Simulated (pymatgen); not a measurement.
# Replacing Fe by Mg in MnFeAs: what the powder lines tell

MnFeAs, hexagonal, space group P6̄2m (No. 189), with a = 6.263 Å and c = 3.544 Å. Kinematic patterns for X-rays of 0.1173 Å, with 5 %, 30 % and 50 % of the Fe atoms replaced at random by Mg. Each pattern is scaled to its strongest line.

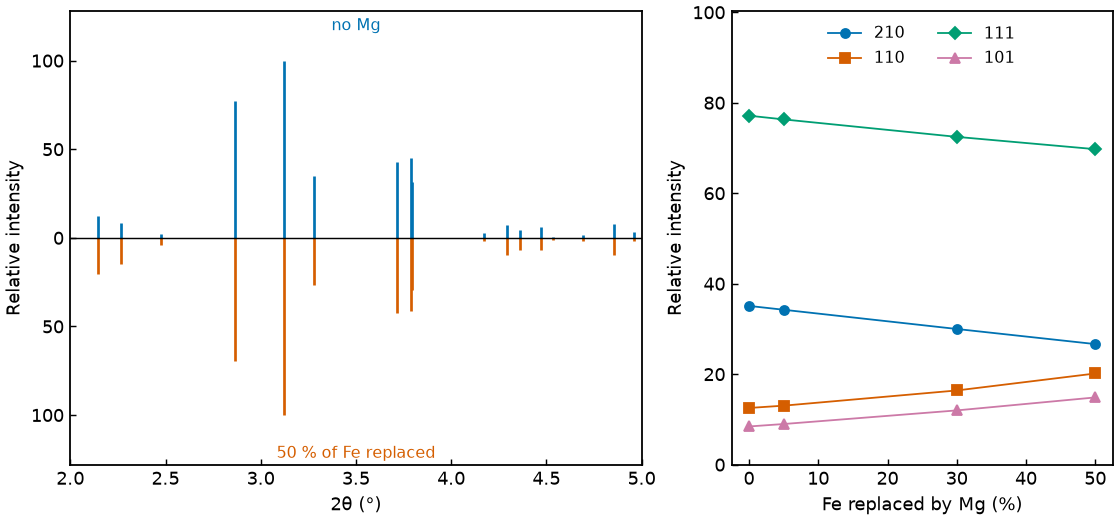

(210) at 3.28° changes most, from 35 % of the strongest line to 27 %. Mg has 12 electrons, Fe 26, so the site scatters X-rays less strongly, and lines in which it adds to or cancels the other atoms grow or fade. The cell was kept fixed, so the lines stay where they are; in a real solid solution the lattice constants would change too and shift them.

Unless a measurement is named, the values are calculated.

Wall times of the underlying runs (pymatgen, X-ray powder pattern, MnFeAs): 4 runs, 2.5 to 3.1 s each, on 1 thread of AMD EPYC 7R43 (Zen 3), shared host.
